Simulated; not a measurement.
## ScCu (Pm-3m): vibrational entropy S against temperature, fitted and tested on a withheld row

System: ScCu (Pm-3m), 1 Sc and 1 Cu in the cell. Cell as run: a = 3.209, b = 3.209, c = 3.209 Å, angles 90.0, 90.0, 90.0°, 2 atoms. From the study “Lattice dynamics of ScCu (Pm-3m)”.

Method: DFT PBEsol, scalar-relativistic, plane waves, PAW; PAW set soft_1. Settings shared by all rows: cutoff 420 eV, 16×16×16 k-mesh, 4×4×4 q-mesh, Methfessel-Paxton occupations, smearing width 0.2 eV, PAW set soft 1. The program's warnings: eigensolver not converged. A phonon run warned that its eigensolver left some bands unconverged in a pass. These are harmonic frequencies at zero temperature: anharmonic shifts, linewidths and thermal expansion are left out.

Harmonic thermodynamic functions per atom, from the density of states. Interpolated from a 4×4×4 q mesh.

The table, with one value held back:

```
temperature (K)  vibrational entropy S (J/mol-atom/K)
              0                                  0.00
             50                                  4.43
            100                                 13.46
            200                                 27.49
            300                                 36.90
            400                                 43.82
            500                                 49.27
            600                                 53.75
            700                                 57.55
            800                                 60.86
            900                                 63.78
           1000                                     ?
```

Q: What vibrational entropy S should the row at temperature = 1000 K hold? Fit a suitable law to the other rows.

**Law.** At high temperature the harmonic entropy is S = 3R [ln(T/θ₀) + 1] + b/T², with kθ₀ the geometric mean of ħω, so S − 3R ln T is a straight line in 1/T² (3R = 24.943 J/(mol K), T in K). Only rows from 300 K up are used. In symbols, S − 3R ln T = c0 + c1 (10⁴/T²), with vibrational entropy S in J/mol-atom/K.

**Fit.** Least squares on 7 rows: the means are 0.0413953 for 10⁴/T² and -105.74 for S − 3R ln T; the sums about the means are Sxx = 0.00744136 and Sxy = 0.0394911. So c1 = Sxy/Sxx = 5.307 and c0 = -105.74 − c1 × 0.0413953 = -105.96.

```
temperature (K)    10⁴/T²  S − 3R ln T  computed     fit  computed − fit
            300   0.11111    -105.3717     36.90  36.901          -0.001
            400    0.0625    -105.6275     43.82  43.819           0.001
            500      0.04    -105.7435     49.27  49.266           0.004
            600  0.027778    -105.8112     53.75  53.749           0.001
            700  0.020408    -105.8562     57.55  57.555          -0.005
            800  0.015625    -105.8769     60.86  60.860           0.000
            900  0.012346    -105.8949     63.78  63.780           0.000
```

The intercept is 3R (1 − ln θ₀), so θ₀ = exp(1 − c0/3R) = 190 K, or 132 cm⁻¹.

**Prediction.** At temperature = 1000 K, 10⁴/T² = 0.01, the fit gives S − 3R ln T = -105.9069, so the law predicts 66.396 J/mol-atom/K. The computed value is 66.39 J/mol-atom/K, within one unit of its last digit of the prediction. The row lies beyond the fitted rows, so this is an extrapolation.

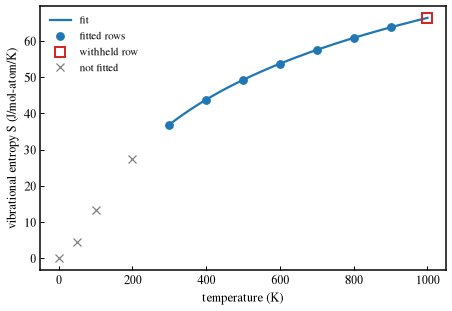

The rows, the fitted law and the withheld row.

Cost of the run (DFPT phonons, PBEsol, ScCu, 2 atoms, k-mesh 16×16×16, cutoff 420 eV, q-mesh 4×4×4): 14 min of wall time on 4 threads of Arm Neoverse V1, shared host.

[Logs are printed without paths, hosts, clocks, repeated set-up lines and the standing remarks that a program may print on its own settings, such as how far it seeks lower states.]

[Hosts, paths, dates, database ids (printed as entryN), source tags and the programs' standing remarks are cut or masked in the printed files.]
